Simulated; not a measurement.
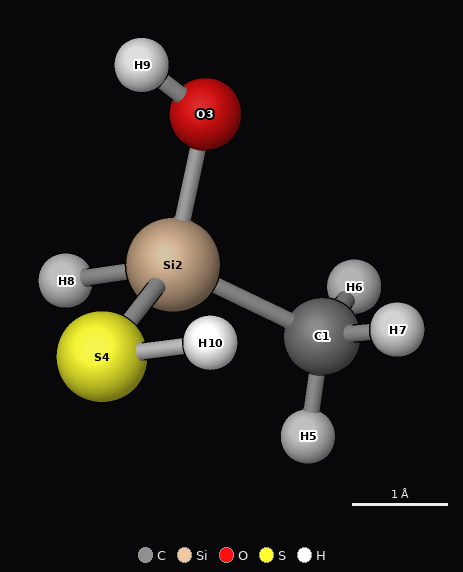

Figure 1. The input geometry (ball-and-stick view, seen at a tilt; atoms are numbered from 1 in the order of the input). Bond lengths as drawn: C–H 1.09 Å, C–Si 1.85 Å, H–O 0.96 Å, H–S 1.34 Å, H–Si 1.49 Å, O–Si 1.65 Å and S–Si 2.14 Å.

## Run report: CH6OSSi, molecular dynamics (part 1 of 2)

The run: molecular dynamics of CH6OSSi, SMILES C[SiH](O)S. Method and program: RKS revPBE-d4/def2-SVP.

The geometry comes from this level: PBE0-D4/def2-TZVP. Figures and captions count atoms from 1; the log counts them from 0 in places.

**Output**
```
Functional definition: revPBE
  name "revPBE"
  cite "Zhang & Yang, Phys. Rev. Lett. 80, 890 (1998) doi:10.1103/PhysRevLett.80.890"
  cite "Perdew, Burke & Ernzerhof, Phys. Rev. Lett. 77, 3865 (1996) doi:10.1103/PhysRevLett.77.3865"
  parameter kappa = 1.245
  parameter beta = 0.06672455060314922
  exchange = pbe_x(kappa = kappa, mu = beta*pi^2/3)
  correlation = pbe_c(beta = beta)
1050 factors; their error is unknown
mean field evaluation 1: about -21873.7403 eV, gradient 7.1e1 eV
mean field evaluation 2: about -21846.0759 eV, gradient 1.3e2 eV
mean field evaluation 4: about -21884.0094 eV, gradient 8.4e0 eV
mean field evaluation 8: about -21884.1706 eV, gradient 1.4e-1 eV
mean field evaluation 16: about -21884.1076 eV, gradient 1.6e-4 eV
mean field -21884.10758952 eV, -804.2261203338 hartree, gradient 3.7e-5 eV, S^2 0.000000; 0 other end points of the search recorded, 0 dependent functions left out
the calculation of the forces begins
reference -21884.10763117 eV, -804.2261218646 hartree; 25, 25 occupied and 69, 69 virtual orbitals, 1050 factors
md step     0: t =     0.00 fs  T =   500.0 K  F+E_penalty+E_count = -21884.73278043 eV  E_kin = 0.517040 eV  conserved = -21884.21574044 eV  (28 SCF iters)
these checks for a lower state are left out or cut short: starts, cluster_reference, orbital_swaps, neighbouring_geometries, increment
1050 factors; their error is unknown
mean field -21884.06956584 eV, -804.2247229896 hartree, gradient 1.2e-5 eV, S^2 0.000000; 0 other end points of the search recorded, 0 dependent functions left out
the calculation of the forces begins
reference -21884.06960743 eV, -804.2247245181 hartree; 25, 25 occupied and 69, 69 virtual orbitals, 1050 factors
md step     1: t =     0.50 fs  T =   464.0 K  F+E_penalty+E_count = -21884.69454272 eV  E_kin = 0.479780 eV  conserved = -21884.21476260 eV  (29 SCF iters, 3 dispersion substeps)
[... from here on the SCF iterations and repeated set-up lines of each step are left out, up to the last step ...]
md step     2: t =     1.00 fs  T =   408.1 K  F+E_penalty+E_count = -21884.63511740 eV  E_kin = 0.422022 eV  conserved = -21884.21309765 eV  (29 SCF iters, 3 dispersion substeps)
md step     3: t =     1.50 fs  T =   356.1 K  F+E_penalty+E_count = -21884.57992219 eV  E_kin = 0.368202 eV  conserved = -21884.21172768 eV  (29 SCF iters, 3 dispersion substeps)
md step     4: t =     2.00 fs  T =   327.1 K  F+E_penalty+E_count = -21884.54970112 eV  E_kin = 0.338233 eV  conserved = -21884.21148539 eV  (29 SCF iters, 3 dispersion substeps)
md step     5: t =     2.50 fs  T =   324.9 K  F+E_penalty+E_count = -21884.54830714 eV  E_kin = 0.336015 eV  conserved = -21884.21232374 eV  (30 SCF iters, 3 dispersion substeps)
md step     6: t =     3.00 fs  T =   338.2 K  F+E_penalty+E_count = -21884.56317403 eV  E_kin = 0.349764 eV  conserved = -21884.21346299 eV  (30 SCF iters, 3 dispersion substeps)
md step     7: t =     3.50 fs  T =   350.5 K  F+E_penalty+E_count = -21884.57655062 eV  E_kin = 0.362453 eV  conserved = -21884.21417855 eV  (29 SCF iters, 3 dispersion substeps)
md step     8: t =     4.00 fs  T =   350.4 K  F+E_penalty+E_count = -21884.57651292 eV  E_kin = 0.362368 eV  conserved = -21884.21426008 eV  (28 SCF iters, 3 dispersion substeps)
md step     9: t =     4.50 fs  T =   335.6 K  F+E_penalty+E_count = -21884.56072921 eV  E_kin = 0.346989 eV  conserved = -21884.21389338 eV  (28 SCF iters, 3 dispersion substeps)
md step    10: t =     5.00 fs  T =   310.3 K  F+E_penalty+E_count = -21884.53409268 eV  E_kin = 0.320915 eV  conserved = -21884.21337250 eV  (30 SCF iters, 3 dispersion substeps)
md step    11: t =     5.50 fs  T =   282.1 K  F+E_penalty+E_count = -21884.50436019 eV  E_kin = 0.291680 eV  conserved = -21884.21291887 eV  (30 SCF iters, 3 dispersion substeps)
md step    12: t =     6.00 fs  T =   257.5 K  F+E_penalty+E_count = -21884.47864454 eV  E_kin = 0.266294 eV  conserved = -21884.21263526 eV  (29 SCF iters, 3 dispersion substeps)
md step    13: t =     6.50 fs  T =   241.2 K  F+E_penalty+E_count = -21884.46165350 eV  E_kin = 0.249460 eV  conserved = -21884.21252728 eV  (31 SCF iters, 3 dispersion substeps)
md step    14: t =     7.00 fs  T =   235.3 K  F+E_penalty+E_count = -21884.45543851 eV  E_kin = 0.243272 eV  conserved = -21884.21255347 eV  (30 SCF iters, 3 dispersion substeps)
md step    15: t =     7.50 fs  T =   239.5 K  F+E_penalty+E_count = -21884.45991156 eV  E_kin = 0.247676 eV  conserved = -21884.21268223 eV  (29 SCF iters, 3 dispersion substeps)
md step    16: t =     8.00 fs  T =   252.3 K  F+E_penalty+E_count = -21884.47331037 eV  E_kin = 0.260911 eV  conserved = -21884.21291429 eV  (31 SCF iters, 3 dispersion substeps)
md step    17: t =     8.50 fs  T =   270.5 K  F+E_penalty+E_count = -21884.49232022 eV  E_kin = 0.279684 eV  conserved = -21884.21322980 eV  (30 SCF iters, 3 dispersion substeps)
md step    18: t =     9.00 fs  T =   289.9 K  F+E_penalty+E_count = -21884.51259082 eV  E_kin = 0.299773 eV  conserved = -21884.21350304 eV  (29 SCF iters, 3 dispersion substeps)
md step    19: t =     9.50 fs  T =   307.4 K  F+E_penalty+E_count = -21884.53067428 eV  E_kin = 0.317914 eV  conserved = -21884.21354995 eV  (28 SCF iters, 3 dispersion substeps)
md step    20: t =    10.00 fs  T =   323.0 K  F+E_penalty+E_count = -21884.54646667 eV  E_kin = 0.334000 eV  conserved = -21884.21337299 eV  (28 SCF iters, 3 dispersion substeps)
md step    21: t =    10.50 fs  T =   339.0 K  F+E_penalty+E_count = -21884.56277515 eV  E_kin = 0.350522 eV  conserved = -21884.21328712 eV  (30 SCF iters, 3 dispersion substeps)
md step    22: t =    11.00 fs  T =   356.2 K  F+E_penalty+E_count = -21884.58069116 eV  E_kin = 0.368293 eV  conserved = -21884.21357295 eV  (29 SCF iters, 3 dispersion substeps)
md step    23: t =    11.50 fs  T =   370.4 K  F+E_penalty+E_count = -21884.59574475 eV  E_kin = 0.383023 eV  conserved = -21884.21404958 eV  (29 SCF iters, 3 dispersion substeps)
md step    24: t =    12.00 fs  T =   375.0 K  F+E_penalty+E_count = -21884.60053726 eV  E_kin = 0.387772 eV  conserved = -21884.21425386 eV  (29 SCF iters, 3 dispersion substeps)
md step    25: t =    12.50 fs  T =   366.6 K  F+E_penalty+E_count = -21884.59141535 eV  E_kin = 0.379096 eV  conserved = -21884.21397343 eV  (29 SCF iters, 3 dispersion substeps)
md step    26: t =    13.00 fs  T =   348.4 K  F+E_penalty+E_count = -21884.57181091 eV  E_kin = 0.360225 eV  conserved = -21884.21340460 eV  (29 SCF iters, 3 dispersion substeps)
md step    27: t =    13.50 fs  T =   327.7 K  F+E_penalty+E_count = -21884.54972045 eV  E_kin = 0.338825 eV  conserved = -21884.21287540 eV  (31 SCF iters, 3 dispersion substeps)
md step    28: t =    14.00 fs  T =   311.9 K  F+E_penalty+E_count = -21884.53294715 eV  E_kin = 0.322509 eV  conserved = -21884.21257625 eV  (30 SCF iters, 3 dispersion substeps)
md step    29: t =    14.50 fs  T =   305.4 K  F+E_penalty+E_count = -21884.52605814 eV  E_kin = 0.315834 eV  conserved = -21884.21252109 eV  (29 SCF iters, 3 dispersion substeps)
these checks for a lower state are left out or cut short: starts, cluster_reference, orbital_swaps, neighbouring_geometries, increment
1050 factors; their error is unknown
mean field -21883.91867582 eV, -804.2191778836 hartree, gradient 1.6e-5 eV, S^2 0.000000; 0 other end points of the search recorded, 0 dependent functions left out
the calculation of the forces begins
reference -21883.91871846 eV, -804.2191794506 hartree; 25, 25 occupied and 69, 69 virtual orbitals, 1050 factors
1050 factors; their error is unknown
mean field evaluation 256: about -21883.9853 eV, gradient 7.6e-1 eV
mean field -21883.91867582 eV, -804.2191778836 hartree, gradient 1.6e-5 eV, S^2 0.000000; 1 other end points of the search recorded, 0 dependent functions left out
the calculation of the forces begins
reference -21883.91871846 eV, -804.2191794506 hartree; 25, 25 occupied and 69, 69 virtual orbitals, 1050 factors
md step    30: t =    15.00 fs  T =   309.2 K  F+E_penalty+E_count = -21884.52989030 eV  E_kin = 0.319702 eV  conserved = -21884.21265004 eV  (28 SCF iters, 3 dispersion substeps)
```

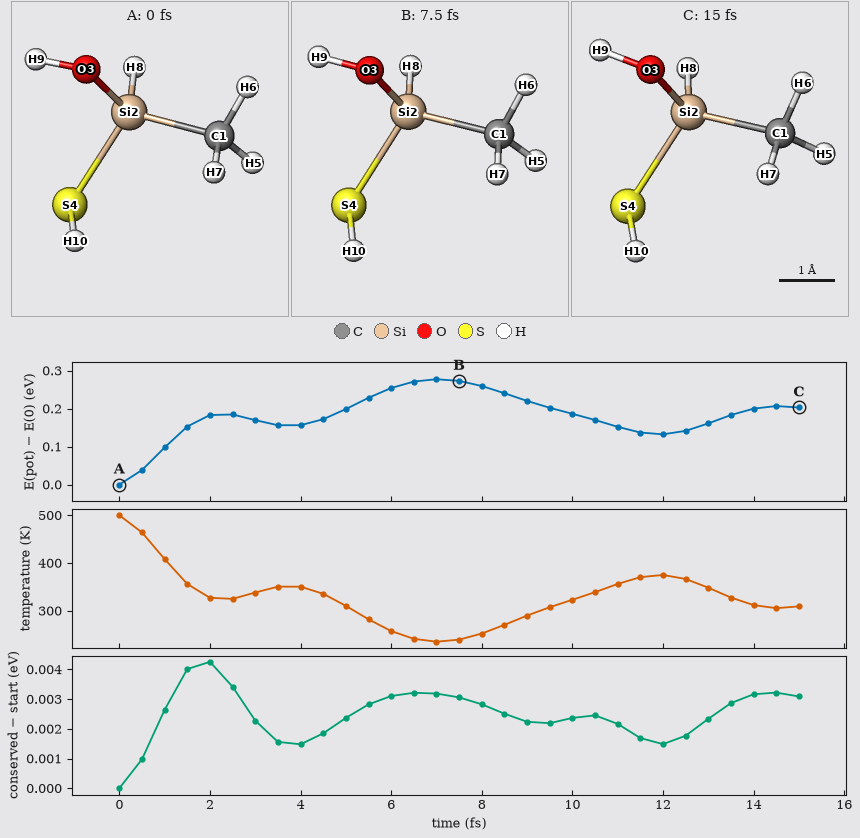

Figure 2. Frames of the molecular dynamics (ball-and-stick, seen at a tilt) above the curves, on which the letters mark them. The trajectory kept here has 31 frames over 15 fs. The temperature starts at 500 K, ranges from 235 to 500 K and averages 318 K over the second half. The potential energy ends 0.203 eV above its first value. The conserved quantity stays within 0.0043 eV. After an unweighted best fit of the last frame on the first, the root-mean-square displacement is 0.16 Å.

```
Total energy: -21884.52993293 eV, -804.2416411682 hartree
Atom 0 at    -0.958505     0.971699    -0.292025 Å, force    -1.250014    -1.346559    -1.385093 eV/Å
Atom 1 at    -0.045838    -0.627791     0.209457 Å, force     0.058509     1.186690    -0.112866 eV/Å
Atom 2 at     0.621017    -0.051932     1.655644 Å, force     1.191161    -2.162492     1.204215 eV/Å
Atom 3 at     1.453679    -1.306566    -1.202199 Å, force    -0.352852    -0.915758    -0.016435 eV/Å
Atom 4 at    -1.703812     0.832512    -1.180229 Å, force     1.252516     0.223805     1.018460 eV/Å
Atom 5 at    -1.578632     1.307710     0.555619 Å, force     0.141994     0.216381     0.244137 eV/Å
Atom 6 at    -0.162553     1.686004    -0.540917 Å, force    -0.018680     0.445828    -0.090344 eV/Å
Atom 7 at    -0.832996    -1.878240     0.374676 Å, force    -0.225866    -0.211202     0.044864 eV/Å
Atom 8 at     1.120784    -0.821668     2.131155 Å, force    -0.983723     1.798897    -0.931665 eV/Å
Atom 9 at     2.076275    -0.167254    -1.512392 Å, force     0.186953     0.764410     0.024728 eV/Å
Dipole moment:    -0.028023     0.065584     0.098569 e Å
```

**Trajectory as extended XYZ (Å, eV, eV/Å), 31 frames, from step=0 to step=30**
```
10
Properties=species:S:1:pos:R:3:forces:R:3 step=0 time_fs=0.0 energy=-21884.73278 temperature=500.0
C    -0.9534    0.9129   -0.3684    0.0679  -0.1295   0.0165
Si   -0.0317   -0.5791    0.2265   -0.3779  -0.3167  -0.5367
O     0.6611   -0.1391    1.6534    0.0803   0.8530   0.7911
S     1.4172   -1.2863   -1.1826    0.0860  -0.5887  -0.3159
H    -1.4817    0.6923   -1.2979   -0.2732  -0.1048  -0.4753
H    -1.6816    1.2302    0.3822   -0.3738   0.1735   0.3774
H    -0.2675    1.7438   -0.5487    0.3474   0.4276  -0.0874
H    -0.9148   -1.7645    0.3868   -0.2319  -0.2823  -0.0108
H     1.2851   -0.7564    2.0392    0.4437  -0.4710   0.2812
H     2.0506   -0.1050   -1.2878    0.2314   0.4388  -0.0401
10
Properties=species:S:1:pos:R:3:forces:R:3 step=1 time_fs=0.5 energy=-21884.69454 temperature=464.0
C    -0.9526    0.9141   -0.3636   -0.2115  -0.5501  -0.6939
Si   -0.0311   -0.5806    0.2277   -0.4589  -0.2769  -0.7047
O     0.6585   -0.1373    1.6504   -0.4589   1.4545   0.5090
S     1.4182   -1.2865   -1.1829    0.0158  -0.7203  -0.2972
H    -1.4892    0.6987   -1.3113   -0.0151  -0.0110   0.0836
H    -1.6652    1.2408    0.3840   -0.6530   0.2177   0.6009
H    -0.2809    1.7426   -0.5476    0.6442   0.6716  -0.1583
H    -0.9115   -1.7690    0.3882   -0.2205  -0.2684  -0.0127
H     1.2651   -0.7519    2.0272    1.0775  -1.0767   0.7145
H     2.0539   -0.1130   -1.2998    0.2804   0.5596  -0.0412
10
Properties=species:S:1:pos:R:3:forces:R:3 step=2 time_fs=1.0 energy=-21884.63512 temperature=408.1
C    -0.9518    0.9151   -0.3588   -0.4612  -0.8831  -1.3030
Si   -0.0306   -0.5822    0.2288   -0.5439  -0.2498  -0.8692
O     0.6559   -0.1353    1.6474   -0.8766   1.9623   0.3023
S     1.4192   -1.2868   -1.1832   -0.0349  -0.8137  -0.2810
H    -1.4969    0.7050   -1.3245    0.2090   0.0635   0.5817
H    -1.6503    1.2518    0.3872   -0.8787   0.2465   0.7755
H    -0.2929    1.7429   -0.5469    0.8910   0.8628  -0.2222
H    -0.9087   -1.7740    0.3895   -0.2011  -0.2433  -0.0163
H     1.2476   -0.7500    2.0168    1.5872  -1.5867   1.0722
H     2.0578   -0.1198   -1.3119    0.3092   0.6417  -0.0399
10
Properties=species:S:1:pos:R:3:forces:R:3 step=3 time_fs=1.5 energy=-21884.57992 temperature=356.1
C    -0.9511    0.9159   -0.3543   -0.6688  -1.0790  -1.7681
Si   -0.0300   -0.5838    0.2298   -0.6304  -0.2365  -1.0284
O     0.6531   -0.1330    1.6445   -1.0472   2.2389   0.2537
S     1.4202   -1.2871   -1.1835   -0.0614  -0.8621  -0.2700
H    -1.5040    0.7116   -1.3363    0.3864   0.1156   0.9927
H    -1.6376    1.2635    0.3924   -1.0240   0.2469   0.8735
H    -0.3027    1.7453   -0.5468    1.0610   0.9680  -0.2682
H    -0.9065   -1.7797    0.3908   -0.1748  -0.2086  -0.0218
H     1.2340   -0.7519    2.0091    1.8458  -1.8613   1.2708
H     2.0625   -0.1249   -1.3240    0.3134   0.6781  -0.0343
10
Properties=species:S:1:pos:R:3:forces:R:3 step=4 time_fs=2.0 energy=-21884.54970 temperature=327.1
C    -0.9506    0.9166   -0.3502   -0.8296  -1.1050  -2.0707
Si   -0.0296   -0.5854    0.2308   -0.7153  -0.2368  -1.1796
O     0.6502   -0.1303    1.6416   -0.9027   2.1928   0.4099
S     1.4212   -1.2875   -1.1838   -0.0616  -0.8629  -0.2661
H    -1.5102    0.7184   -1.3458    0.5133   0.1458   1.3072
H    -1.6272    1.2757    0.3996   -1.0728   0.2091   0.8764
H    -0.3099    1.7501   -0.5473    1.1373   0.9646  -0.2872
H    -0.9046   -1.7858    0.3920   -0.1435  -0.1664  -0.0290
H     1.2248   -0.7582    2.0044    1.7838  -1.8075   1.2619
H     2.0680   -0.1285   -1.3363    0.2911   0.6664  -0.0228
10
Properties=species:S:1:pos:R:3:forces:R:3 step=5 time_fs=2.5 energy=-21884.54831 temperature=324.9
C    -0.9502    0.9170   -0.3465   -0.9431  -0.9541  -2.2121
Si   -0.0292   -0.5870    0.2316   -0.7956  -0.2486  -1.3196
O     0.6471   -0.1273    1.6388   -0.4738   1.8307   0.7537
S     1.4223   -1.2880   -1.1842   -0.0361  -0.8184  -0.2705
H    -1.5151    0.7255   -1.3521    0.5909   0.1563   1.5251
H    -1.6195    1.2884    0.4089   -1.0243   0.1293   0.7808
H    -0.3145    1.7571   -0.5485    1.1174   0.8472  -0.2746
H    -0.9031   -1.7924    0.3932   -0.1087  -0.1188  -0.0376
H     1.2198   -0.7689    2.0027    1.4301  -1.4325   1.0592
H     2.0742   -0.1305   -1.3486    0.2432   0.6089  -0.0043
10
Properties=species:S:1:pos:R:3:forces:R:3 step=6 time_fs=3.0 energy=-21884.56317 temperature=338.2
C    -0.9500    0.9172   -0.3432   -1.0095  -0.6473  -2.2077
Si   -0.0289   -0.5887    0.2323   -0.8691  -0.2685  -1.4454
O     0.6440   -0.1240    1.6361    0.1279   1.2530   1.2139
S     1.4233   -1.2885   -1.1846    0.0121  -0.7349  -0.2833
H    -1.5187    0.7331   -1.3547    0.6220   0.1499   1.6500
H    -1.6142    1.3015    0.4201   -0.8929   0.0116   0.5994
H    -0.3163    1.7662   -0.5504    1.0136   0.6299  -0.2311
H    -0.9018   -1.7992    0.3943   -0.0720  -0.0680  -0.0473
H     1.2183   -0.7830    2.0035    0.8951  -0.8380   0.7302
H     2.0809   -0.1310   -1.3609    0.1728   0.5123   0.0213
10
Properties=species:S:1:pos:R:3:forces:R:3 step=7 time_fs=3.5 energy=-21884.57655 temperature=350.5
C    -0.9500    0.9173   -0.3404   -1.0287  -0.2273  -2.0797
Si   -0.0286   -0.5903    0.2329   -0.9339  -0.2913  -1.5543
O     0.6408   -0.1206    1.6335    0.7689   0.5960   1.7019
S     1.4243   -1.2891   -1.1850    0.0776  -0.6220  -0.3034
H    -1.5207    0.7410   -1.3535    0.6090   0.1290   1.6855
H    -1.6110    1.3145    0.4327   -0.7033  -0.1334   0.3574
H    -0.3158    1.7767   -0.5528    0.8490   0.3416  -0.1626
H    -0.9007   -1.8062    0.3952   -0.0350  -0.0160  -0.0572
H     1.2189   -0.7991    2.0061    0.3110  -0.1631   0.3591
H     2.0881   -0.1302   -1.3732    0.0855   0.3864   0.0533
10
Properties=species:S:1:pos:R:3:forces:R:3 step=8 time_fs=4.0 energy=-21884.57651 temperature=350.4
C    -0.9502    0.9174   -0.3380   -0.9990   0.2530  -1.8505
Si   -0.0284   -0.5920    0.2334   -0.9891  -0.3113  -1.6443
O     0.6378   -0.1170    1.6312    1.3466  -0.0264   2.1463
S     1.4253   -1.2897   -1.1854    0.1540  -0.4908  -0.3290
H    -1.5213    0.7491   -1.3481    0.5524   0.0957   1.6331
H    -1.6095    1.3273    0.4462   -0.4840  -0.2913   0.0851
H    -0.3132    1.7881   -0.5555    0.6505   0.0180  -0.0782
H    -0.8997   -1.8132    0.3961    0.0010   0.0352  -0.0669
H     1.2202   -0.8156    2.0095   -0.2199   0.4751   0.0138
H     2.0954   -0.1286   -1.3853   -0.0124   0.2428   0.0904
10
Properties=species:S:1:pos:R:3:forces:R:3 step=9 time_fs=4.5 energy=-21884.56073 temperature=335.6
C    -0.9506    0.9175   -0.3360   -0.9177   0.7419  -1.5378
Si   -0.0284   -0.5938    0.2337   -1.0344  -0.3229  -1.7145
O     0.6350   -0.1135    1.6293    1.8055  -0.5476   2.5053
S     1.4263   -1.2904   -1.1859    0.2347  -0.3528  -0.3577
H    -1.5206    0.7576   -1.3389    0.4511   0.0513   1.4918
H    -1.6092    1.3394    0.4598   -0.2608  -0.4474  -0.1880
H    -0.3090    1.7995   -0.5585    0.4432  -0.3064   0.0125
H    -0.8987   -1.8202    0.3967    0.0349   0.0839  -0.0756
H     1.2211   -0.8309    2.0130   -0.6425   1.0068  -0.2666
H     2.1028   -0.1264   -1.3972   -0.1140   0.0931   0.1306
10
Properties=species:S:1:pos:R:3:forces:R:3 step=10 time_fs=5.0 energy=-21884.53409 temperature=310.3
C    -0.9512    0.9177   -0.3342   -0.7816   1.1977  -1.1537
Si   -0.0284   -0.5955    0.2339   -1.0698  -0.3211  -1.7645
O     0.6325   -0.1100    1.6277    2.1283  -0.9419   2.7623
S     1.4273   -1.2911   -1.1864    0.3134  -0.2180  -0.3873
H    -1.5188    0.7661   -1.3261    0.3031  -0.0028   1.2593
H    -1.6095    1.3503    0.4731   -0.0536  -0.5894  -0.4385
H    -0.3038    1.8102   -0.5615    0.2468  -0.6041   0.1008
H    -0.8976   -1.8269    0.3972    0.0656   0.1285  -0.0830
H     1.2204   -0.8439    2.0159   -0.9390   1.4034  -0.4671
H     2.1098   -0.1239   -1.4088   -0.2131  -0.0522   0.1718
```

Cost: the run behind this (10 atoms in its input) needed 41 s of wall time on 2 threads of Arm Neoverse V2. The command was `dft run in.yaml --threads 2 --pin off --events-out ev --progress --plain --max-ram 4352MiB`. The host was shared, so the time is rough. The program was a development build.
